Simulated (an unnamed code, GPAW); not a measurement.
# HgIBr (model structure) sheet: optical absorption, part 2 of 2

Aim: how much light one layer of HgIBr (model structure) absorbs, and at which energies. The cell was made here by substitution or stacking, whether or not such a phase is known. The cell is first relaxed with the unnamed code.

GPAW 26.7.0; DFT, PBE, plane-wave PAW (GPAW data sets), scalar-relativistic, RPA, optical limit.

So far: Starting point; Relaxation.

**3. Ground state**

First the ground state: is it a metal or has it a gap?

This step: DFT, PBE, plane-wave PAW (GPAW data sets), scalar-relativistic, ground state (GPAW 26.7.0).

The cell differs from the one that the last finished run ended in (c 30.143 → 19.259 Å).

gs.py

```python
from ase import Atoms
from ase.dft.bandgap import bandgap
from gpaw import GPAW, PW, FermiDirac

atoms = Atoms(['Hg', 'I', 'Br'],
              cell=[[4.270924153411, 0.000000003001, 0.000000000000],
                    [2.135462074106, 3.698728815991, 0.000000000000],
                    [0.000000000000, 0.000000000000, 19.258885550000]],
              scaled_positions=[[0.666666666667, 0.666666666667, 0.494236715600],
                                [0.333333333333, 0.333333333333, 0.585808098600],
                                [1.000000000000, 0.000000000000, 0.414191901400]],
              pbc=[True, True, False])
atoms.calc = GPAW(mode=PW(500), xc='PBE', kpts={'size': (6, 6, 1), 'gamma': True},
                  occupations=FermiDirac(0.05), maxiter=150, txt='gs.txt')
print('energy (eV)', atoms.get_potential_energy())
print('Fermi level (eV)', atoms.calc.get_fermi_level())
print('valence electrons', atoms.calc.get_number_of_electrons())
print('gap (eV)', bandgap(atoms.calc, output=None)[0])
print('direct gap (eV)', bandgap(atoms.calc, direct=True, output=None)[0])
atoms.calc.write('gs.gpw')
```

Command:

```console
$ OMP_NUM_THREADS=1 python gs.py
```

Numbers of over 12 decimals in the logs are rounded to 6 here.

Output:

```text
__  _  _
 | _ |_)|_||  |
 |__||  | ||/\| - 26.7.0

Versions:
  Python: 3.12.14
  ASE:    3.29.0
  Numpy:  2.5.5
  Scipy:  1.18.1
  Libxc:  7.0.0

Input parameters:
  mode=PW(ecut=500.0),
  kpts=MonkhorstPack(size=(6, 6, 1), gamma=True),
  maxiter=150,
  occupations=Occupations(name='fermi-dirac', width=0.05, fixmagmom=False),
  xc=XC(name='PBE')

Diagonalizing LCAO Hamiltonian
Converting LCAO to pw mode

        I

              Hg

            Br

Atoms  # Å, Bohr magnetons
|   | symbol |        x |        y |         z |    initial magnetic moments |
| 0 |     Hg | 4.270924 | 2.465819 |  9.518448 | ( 0.0000,  0.0000,  0.0000) |
| 1 |      I | 2.135462 | 1.232910 | 11.282011 | ( 0.0000,  0.0000,  0.0000) |
| 2 |     Br | 4.270924 | 0.000000 |  7.976874 | ( 0.0000,  0.0000,  0.0000) |

Unit cell  # Å
| periodic |        x |        y |         z |   lengths |    angles |
|      yes | 4.270924 | 0.000000 |  0.000000 |  4.270924 | 90.000000 |
|      yes | 2.135462 | 3.698729 |  0.000000 |  4.270924 | 90.000000 |
|       no | 0.000000 | 0.000000 | 19.258886 | 19.258886 | 60.000000 |

Number of symmetries: 6
Symmetry operations  # r_c * U_cc + t_c -> r_c
|   | kind |            matrix            |
| 0 |  E   |  1, 0, 0,  0, 1, 0,  0, 0, 1 |
| 1 |  σ   |  1,-1, 0,  0,-1, 0,  0, 0, 1 |
| 2 |  σ   |  0, 1, 0,  1, 0, 0,  0, 0, 1 |
| 3 |  C3  |  0,-1, 0,  1,-1, 0,  0, 0, 1 |
| 4 |  C3  | -1, 1, 0, -1, 0, 0,  0, 0, 1 |
| 5 |  σ   | -1, 0, 0, -1, 1, 0,  0, 0, 1 |

BZ-sampling:
  Number of BZ points: 36
  Number of IBZ points: 7

  Monkhorst-Pack size: [6, 6, 1]
  Monkhorst-Pack shift: [0.083333, 0.083333, 0.0]

K-points  # in reciprocal-cell coordinates
|   |                                coordinates |     weight |
| 0 | (  0.00000000,   0.00000000,   0.00000000) | 0.02777778 |
| 1 | (  0.16666667,   0.16666667,   0.00000000) | 0.16666667 |
| 2 | (  0.33333333,  -0.33333333,   0.00000000) | 0.05555556 |
| 3 | (  0.33333333,   0.16666667,   0.00000000) | 0.16666667 |
| 4 | (  0.33333333,   0.33333333,   0.00000000) | 0.16666667 |
| 5 | (  0.50000000,   0.33333333,   0.00000000) | 0.33333333 |
| 6 | (  0.50000000,   0.50000000,   0.00000000) | 0.08333333 |

Plane wave coefficients: 7746
Cutoff: 500.0 eV

Spin-components: 1 (collinear spins)
Bands:           20
Projectors:      16
Spin-degeneracy: 2
Datatype:        complex128

Parallelization:
  kpt:    1
  domain: 1
  band:   1

Density:
  Valence electrons: 32.0
  Components: 1
  Grid points: [ 24  24 100]
  Charge: 0.0  # |e|

Potential:
  Grid points: [ 24  24 100]

species:
  Hg:
    name:    Mercury
    id:
    Z:       80.0
    valence: 18
    core:    62
    charge:  0.0  # [|e|]
    compensation charges:
      type: gauss
      rc: 0.41  # [Å]
      lmax: 2
    cutoffs:
      filter: 2.17  # [Å]
      core: 2.06  # [Å]
    projectors
    | kind |    occ | energy [eV] | rcut [Å] |
    |   6s |  2.000 |      -6.783 |    1.307 |
    |   5p |  6.000 |     -66.572 |    1.291 |
    |   6p |  0.000 |      -1.056 |    1.291 |
    |   5d | 10.000 |      -9.891 |    1.302 |
    |    s |        |      20.429 |    1.307 |
    |    d |        |      17.320 |    1.302 |

    Using partial waves for Hg as LCAO basis

  I:
    name:    Iodine
    id:
    Z:       53.0
    valence: 7
    core:    46
    charge:  0.0  # [|e|]
    compensation charges:
      type: gauss
      rc: 0.37  # [Å]
      lmax: 2
    cutoffs:
      filter: 2.06  # [Å]
      core: 2.90  # [Å]
    projectors
    | kind |    occ | energy [eV] | rcut [Å] |
    |   5s |  2.000 |     -17.382 |    1.164 |
    |   5p |  5.000 |      -7.088 |    1.164 |
    |    s |        |       9.829 |    1.164 |
    |    p |        |      20.123 |    1.164 |
    |    d |        |       0.000 |    1.164 |

    Using partial waves for I as LCAO basis

  Br:
    name:    Bromine
    id:
    Z:       35.0
    valence: 7
    core:    28
    charge:  0.0  # [|e|]
    compensation charges:
      type: gauss
      rc: 0.35  # [Å]
      lmax: 2
    cutoffs:
      filter: 1.98  # [Å]
      core: 2.38  # [Å]
    projectors
    | kind |    occ | energy [eV] | rcut [Å] |
    |   4s |  2.000 |     -20.121 |    1.111 |
    |   4p |  5.000 |      -7.861 |    1.111 |
    |    s |        |       7.091 |    1.111 |
    |    p |        |      19.351 |    1.111 |
    |    d |        |       0.000 |    1.111 |

    Using partial waves for Br as LCAO basis

Reference energy: -797598.822123  # eV

eigensolver:
  PPCG
  Converge bands: occupied
  niter=2

density mixing:
  MSR1-Mixer
  Pratt-step length: 0.05
  Maximum mixing coefficient: 0.75
  Old densities: 10
  SVD Regularization: 0.005
  Good broyden scale: 1.0
  Trust region scale: 1.0
  Backstep threshold: 4.0
  History deletion threshold: 6.0
  Fourier metric: weight=20.0, sigma=0.015

occupation numbers:
  Fermi-Dirac:
    width: 0.0500  # eV

poisson solver:
  ecut: 4000.0  # eV

xc functional:
  name: PBE with 2 nearest neighbor stencil

convergence criteria:
- Maximum [total energy] change in last 3 cyles: 0.0005 eV / valence electron
- Maximum integral of absolute [dens]ity change: 0.0001 electrons / valence electron
- Maximum integral of absolute [eigenst]ate change: 4e-08 eV^2 / valence electron
maximum number of iterations: 150

SCF iterations
|iter     |      energy | eigst |  dens |
|iter:   1||   -5.418320 | -0.42 |       |
|iter:   2||   -5.310860 | -1.82 | -1.35 |
|iter:   3||   -5.066600 | -1.38 | -1.39 |
|iter:   4||   -5.088858 | -2.26 | -1.93 |
|iter:   5||   -5.093678 | -2.51 | -2.25 |
|iter:   6||   -5.087738c| -2.89 | -2.33 |
|iter:   7||   -5.087923c| -3.51 | -3.40 |
|iter:   8||   -5.087966c| -3.90 | -3.85 |
|iter:   9||   -5.087972c| -4.28 | -4.28c|
|iter:  10||   -5.087975c| -4.64 | -4.72c|
|iter:  11||   -5.087976c| -5.06 | -5.19c|
|iter:  12||   -5.087976c| -5.39 | -5.59c|
|iter:  13||   -5.087976c| -5.99 | -5.88c|
|iter:  14||   -5.087976c| -6.41 | -6.16c|
|iter:  15||   -5.087976c| -6.91 | -6.52c|
|iter:  16||   -5.087976c| -7.32 | -6.72c|
|iter:  17||   -5.087976c| -7.80c| -6.60c|

Converged in 17 steps
Energy contributions relative to reference atoms: (reference = -797598.822123)

Energy contributions:
  Kinetic:          32.960238
  Coulomb:         -27.712035
  Zero:             -2.280207
  External:          0.000000
  Xc:               -8.055973
  Entropy:          -0.000000
  Spinorbit:         0.000000
  ----------------------------
  Free energy:      -5.087976
  Extrapolated:     -5.087976

dipole moment: (-25.771822, -14.879368, 0.057057)  # |e|*Ang

Fermi level: -2.632
Eigenvalues  # (at kpt = [0.000, 0.000, 0.000])
| band index |      eig [eV] | occ [0-2] |
|          0 |       -65.655 |     2.000 |
|        ... |               |           |
|          8 |        -9.145 |     2.000 |
|          9 |        -9.145 |     2.000 |
|         10 |        -7.072 |     2.000 |
|         11 |        -4.570 |     2.000 |
|         12 |        -4.477 |     2.000 |
|         13 |        -4.477 |     2.000 |
|         14 |        -3.495 |     2.000 |
|         15 |        -3.495 |     2.000 |
|         16 |        -1.757 |     0.000 |
|         17 |         1.059 |     0.000 |
|         18 |         2.393 |     0.000 |
|         19 |         2.696 |     0.000 |

Gap: 1.738 eV
Transition (v -> c):
  (s=0, k=0, n=15, [0.00, 0.00, 0.00]) -> (s=0, k=0, n=16, [0.00, 0.00, 0.00])
No difference between direct/indirect transitions
vacuum-level: 2.925  # V

--- standard output ---
energy (eV) -5.087976
Fermi level (eV) -2.632087
valence electrons 32.0
gap (eV) 1.737692
direct gap (eV) 1.737692
```

Read-outs, printed or worked out from the files:

| Quantity | Value |
| --- | --- |
| energy | -5.088 eV |
| Fermi energy | -2.632 eV |
| gap on the k-mesh | 1.738 eV |
| direct gap on the mesh | 1.738 eV |
| electrons | 32 |

There is a gap, 1.74 eV on this mesh (points off the mesh can give less), so no carriers' term is needed.

**4. Bands for the response**

The response needs many more empty bands than the density does.

This step: DFT, PBE, plane-wave PAW (GPAW data sets), scalar-relativistic, bands at fixed density (GPAW 26.7.0).

nscf.py

```python
from ase.dft.bandgap import bandgap
from gpaw import GPAW, FermiDirac

calc = GPAW('gs.gpw').fixed_density(kpts={'size': (18, 18, 1), 'gamma': True}, nbands=67, convergence={'bands': 61},
                                    occupations=FermiDirac(0.001), txt='nscf.txt')
print('gap (eV)', bandgap(calc, output=None)[0])
print('direct gap (eV)', bandgap(calc, direct=True, output=None)[0])
print('top band over the Fermi level (eV)', min(calc.get_eigenvalues(kpt=k)[60] for k in range(len(calc.get_ibz_k_points()))) - calc.get_fermi_level())
calc.write('full.gpw', mode='all')
```

Command:

```console
$ OMP_NUM_THREADS=1 python nscf.py
```

Output:

```text
Diagonalizing LCAO Hamiltonian
Converting LCAO to pw mode
convergence criteria:
- Maximum integral of absolute [eigenst]ate change: 4e-08 eV^2 / valence electron
maximum number of iterations: 150

SCF iterations
|iter     |      energy | eigst |  dens |
|iter:   1||             | +3.57 |       |
|iter:   2||             | +2.14 |       |
|iter:   3||             | +1.14 |       |
|iter:   4||             | -0.07 |       |
|iter:   5||             | -1.05 |       |
|iter:   6||             | -1.76 |       |
|iter:   7||             | -2.42 |       |
|iter:   8||             | -3.05 |       |
|iter:   9||             | -3.68 |       |
|iter:  10||             | -4.29 |       |
|iter:  11||             | -4.89 |       |
|iter:  12||             | -5.46 |       |
|iter:  13||             | -6.00 |       |
|iter:  14||             | -6.54 |       |
|iter:  15||             | -6.95 |       |
|iter:  16||             | -7.34 |       |
|iter:  17||             | -7.64c|       |
SCF steps: 17
  __  _  _
 | _ |_)|_||  |
 |__||  | ||/\| - 26.7.0

Versions:
  Python: 3.12.14
  ASE:    3.29.0
  Numpy:  2.5.5
  Scipy:  1.18.1
  Libxc:  7.0.0

Input parameters:
  mode=PW(ecut=500.0),
  convergence={'bands': 61},
  gpts=array([ 24,  24, 100]),
  kpts=MonkhorstPack(size=(18, 18, 1), gamma=True),
  maxiter=150,
  nbands=67,
  occupations=Occupations(name='fermi-dirac', width=0.001, fixmagmom=False),
  parallel={},
  xc=XC(name='PBE')

--- standard output ---
gap (eV) 1.737692
direct gap (eV) 1.737692
top band over the Fermi level (eV) 17.422386
```

**5. Dielectric function, RPA**

Local fields let the induced charge screen the field inside the cell, which as a rule lowers ε, most along directions where the density is uneven.

This step: DFT, PBE, plane-wave PAW (GPAW data sets), scalar-relativistic, RPA, optical limit (GPAW 26.7.0).

df.py

```python
from gpaw.response.df import DielectricFunction

df = DielectricFunction('full.gpw', frequencies={'type': 'nonlinear', 'domega0': 0.03, 'omega2': 8},
                        ecut=50,
                        eta=0.2,
                        nbands=61,
                        truncation='2D',
                        txt='df.txt')
for direction in ['x', 'z']:
    df.get_polarizability(xc='RPA', direction=direction, filename=f'df_{direction}.csv')
```

Command:

```console
$ OMP_NUM_THREADS=1 python df.py
```

Output:

```text
Using integrator: PointIntegrator
NonLinearFrequencyDescriptor(from 0.000 to 82.780 eV, 523 points)
Nonperiodic BCs:  [False False  True]
Using integrator: PointIntegrator
NonLinearFrequencyDescriptor(from 0.000 to 82.780 eV, 523 points)
Nonperiodic BCs:  [False False  True]

Calculating chi0 body with:
    Ground state adapter containing:
    Number of spins: 1
    Number of kpoints: 324
    Number of irreducible kpoints: 37
    Number of completely occupied states: 16
    Number of partially occupied states: 16

    Linear response parametrization:
    q_c: [0.0, 0.0, 0.0]
    Number of frequency points: 523
    Planewave cutoff: 50.0
    Number of bands: 61
    Number of planewaves: 257
    Broadening (eta): 0.2

Integrating chi0 body.

Symmetries of q_c:
    Direct symmetries (Uq -> q): 6
    Indirect symmetries (TUq -> q): 6
In total 12 allowed symmetries.

37 groups of equivalent kpoints. 88.580247% reduction.

Integral kind: spectral function

Calculating chi0 optical extensions with:
    Ground state adapter containing:
    Number of spins: 1
    Number of kpoints: 324
    Number of irreducible kpoints: 37
    Number of completely occupied states: 16
    Number of partially occupied states: 16

    Linear response parametrization:
    Number of frequency points: 523
    Planewave cutoff: 50.0
    Number of bands: 61
    Number of planewaves: 257
    Broadening (eta): 0.2
Integrating chi0 head and wings.

Symmetries of q_c:
    Direct symmetries (Uq -> q): 6
    Indirect symmetries (TUq -> q): 6
In total 12 allowed symmetries.

37 groups of equivalent kpoints. 88.580247% reduction.

Integral kind: spectral function wings
```

Numbers from this step:

| Property | Result |
| --- | --- |
| static polarisability along x | 2.436 Å |
| strongest absorbance peak | 5.537 eV |
| peak absorbance | 9.508 % |

Some rows of df_x.csv (energy; Re and Im without local fields; Re and Im with them):

```text
0.000000, 2.844659, -0.000000, 2.436165, -0.000000
0.460735, 2.882694, 0.034534, 2.468015, 0.028901
0.943989, 3.017932, 0.084798, 2.581108, 0.070802
1.451455, 3.334190, 0.210866, 2.844658, 0.175082
1.984998, 3.744690, 0.793367, 3.185727, 0.643647
2.546682, 3.791536, 1.466809, 3.286653, 1.289270
3.138794, 4.090200, 2.440729, 3.285215, 1.922245
3.763875, 1.103853, 4.254524, 1.437485, 3.709150
4.424758, 0.833411, 2.691976, 0.971151, 2.476449
5.124608, 1.520074, 2.016368, 1.008977, 1.828497
5.866977, 0.154039, 2.500466, -0.080296, 2.223975
6.655862, 0.422796, 2.383657, 0.126727, 1.843198
7.495775, -0.341022, 2.447847, -0.209036, 1.894978
8.391833, -0.608491, 1.476304, -0.628497, 1.201900
9.349861, -0.680013, 1.880846, -0.313581, 1.326245
10.376517, -0.745127, 1.150337, -0.488696, 0.921129
11.479449, -0.774171, 0.894266, -0.520155, 0.781857
12.667487, -0.650812, 0.841493, -0.376356, 0.649936
13.950874, -0.727142, 0.566642, -0.424394, 0.581045
```

The absorbance of the free sheet, E ∥ x has structure finer than the step of the table below, so its rows give means over 1 eV, whole bins alone (the curve runs from 0 to 15.0 eV). Peaks (eV: height): 3.6: 8.46, 5.5: 9.49, 7.7: 8.47, 9.4: 7.32.

Values under the direct gap are tails of Lorentzian lines. Absorbance of the free sheet, E ∥ x against photon energy; means over each step:

```
photon energy (eV)  absorbance of the free sheet, E ∥ x (%)
                 1                                   0.0639
                 2                                    0.905
                 3                                     3.70
                 4                                     7.27
                 5                                     6.89
                 6                                     7.52
                 7                                     7.79
                 8                                     7.48
                 9                                     6.16
                10                                     6.24
                11                                     5.79
                12                                     4.88
                13                                     5.02
                14                                     4.80
```

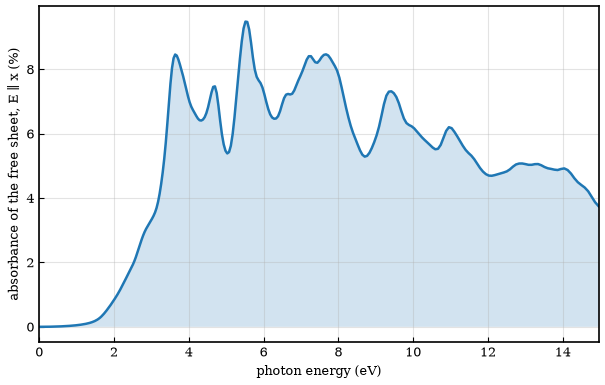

Absorbance of the free sheet, E ∥ x, plotted against photon energy.

The Im polarisability per area has structure finer than the step of the table below, so its rows give means over 1 eV, whole bins alone (the curve runs from 0 to 15.0 eV). Peaks (eV: height): E ∥ x 3.6: 4.00, 5.5: 2.99.

Values under the direct gap are tails of Lorentzian lines. Im polarisability per area against photon energy; means over each step:

```
photon energy (eV)  E ∥ x (Å)  E ∥ z (Å)
                 1     0.0881    0.00113
                 2      0.675    0.00303
                 3       1.98     0.0138
                 4       3.13     0.0315
                 5       2.33     0.0395
                 6       2.16     0.0552
                 7       1.90     0.0959
                 8       1.60      0.143
                 9       1.15      0.207
                10       1.05      0.207
                11      0.879      0.254
                12      0.673      0.388
                13      0.639      0.423
                14      0.567      0.401
```

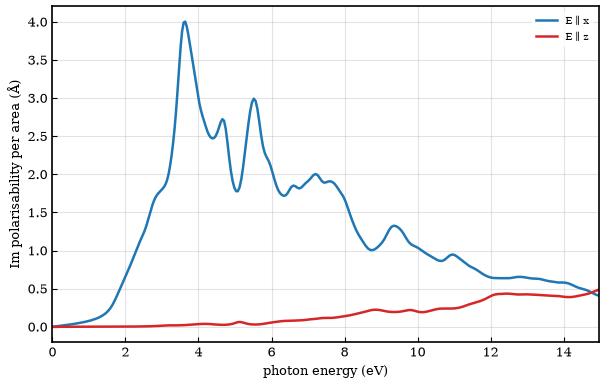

Im polarisability per area, plotted against photon energy.

Re polarisability per area against photon energy:

```
photon energy (eV)  E ∥ x (Å)  E ∥ z (Å)
                 0       2.44      0.387
                 1       2.60      0.390
                 2       3.19      0.399
                 3       3.15      0.418
                 4      0.901      0.428
                 5      0.619      0.454
                 6     -0.140      0.479
                 7      0.117      0.494
                 8     -0.633      0.519
                 9     -0.202      0.468
                10     -0.507      0.469
                11     -0.458      0.524
                12     -0.458      0.545
                13     -0.400      0.415
                14     -0.431      0.392
```

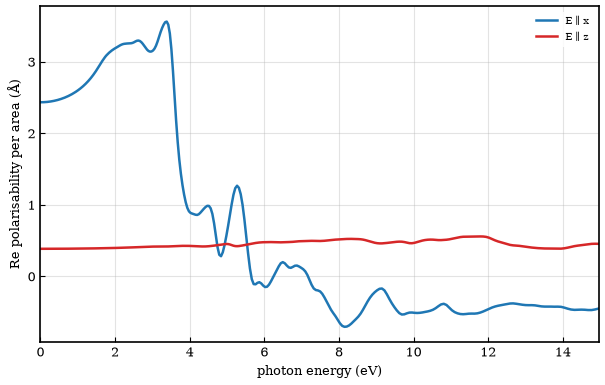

Re polarisability per area, plotted against photon energy.

**6. What came out**

* static polarisability along x: 2.44 Å
* strongest absorbance peak: 5.54 eV
* peak absorbance: 9.51 %

**Reading.** At this level (PBE, RPA) the HgIBr sheet has a static in-plane polarisability of 2.44 Å and absorbs 1.3 % of green light at normal incidence. In the base run the highest peak of the absorbance is 9.5 % of normally incident light, at 5.54 eV (E ∥ x, up to 15 eV). On the mesh the gap is 1.74 eV and the least direct gap 1.74 eV. Excitons and phonon-assisted transitions are missing; PBE gaps are as a rule too small, which pulls the onset down and the polarisability up, while the missing spin-orbit coupling works the other way with such heavy atoms. Spin-orbit coupling is left out although heavy atoms are present. The sum runs over mesh points, so small or evenly spaced maxima can still be ripples of the mesh. GPAW gives the polarisability directly, with the Coulomb interaction cut off across the sheet. In this version of GPAW the matrix elements of the optical limit are incomplete, which can lower ε − 1 by up to a tenth where first-row anions or d states rule, and shift it by more in d metals.

[Machine, clock and banner lines and Python warnings are left out of the logs.]

[Logs are printed without paths, hosts, clocks, repeated set-up lines and the standing remarks that a program may print on its own settings, such as how far it seeks lower states.]

[Hosts, paths, dates, database ids (printed as entryN), source tags and the programs' standing remarks are cut or masked in the printed files.]
